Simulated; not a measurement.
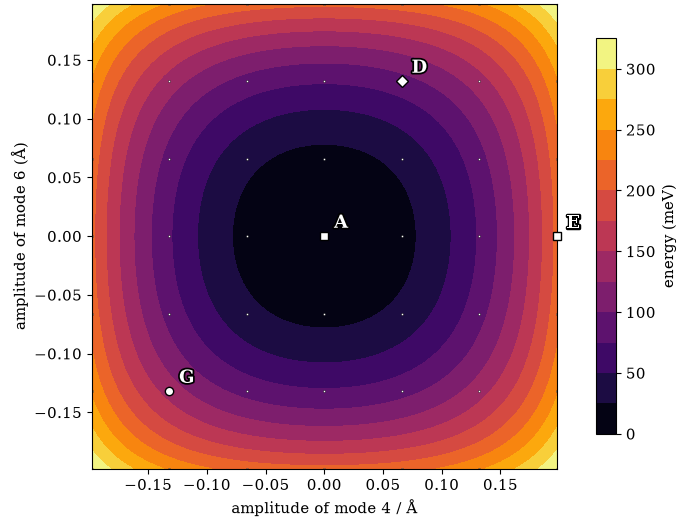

InSb (Fm-3m, No. 225; 2 atoms in the cell). The energy is mapped over two normal modes frozen in (zone-centre modes of the 2-atom cell of this scan). Coordinates scanned: (1) amplitude of mode 4 (97 cm⁻¹), largest displacement; (2) amplitude of mode 6 (97 cm⁻¹), largest displacement. Nothing is relaxed (the cell and all other modes fixed). The scan uses a 7 × 7 grid; 10 points were computed and 39 follow by symmetry. Points are written as (first, second). Energies: meV per cell, counted from the lowest grid point. Computed with DFT PBE, scalar-relativistic, plane waves, PAW. Settings: cutoff 420 eV, k-mesh 12×12×12, gaussian smearing 0.15 eV, no spin polarisation.

In the figure: filled contours, dots at the grid points, lettered points. Between grid points the surface is interpolated.

Question: Is E the lowest point of the computed grid?

Answer: No. E lies 207 meV above the lowest grid point, which is at (0.000 Å, 0.000 Å).

Question: What kind of point is each of A, D, G: minimum, saddle, maximum or slope?

Answer: A: minimum; D: on a slope; G: on a slope. (In these two coordinates alone; a stationary point may lie a little off the grid point.)

PAW datasets: the set soft_1.

The run behind this (2 atoms in its input) took 7.5 min of wall time on one thread of Arm Neoverse N1. Launch command: `dft run input.yaml --threads 1 --pin off --max-ram 2048MiB --backend cpu --events-out ev --progress --plain --runs-dir out`. The host was shared, and the program was a development build.
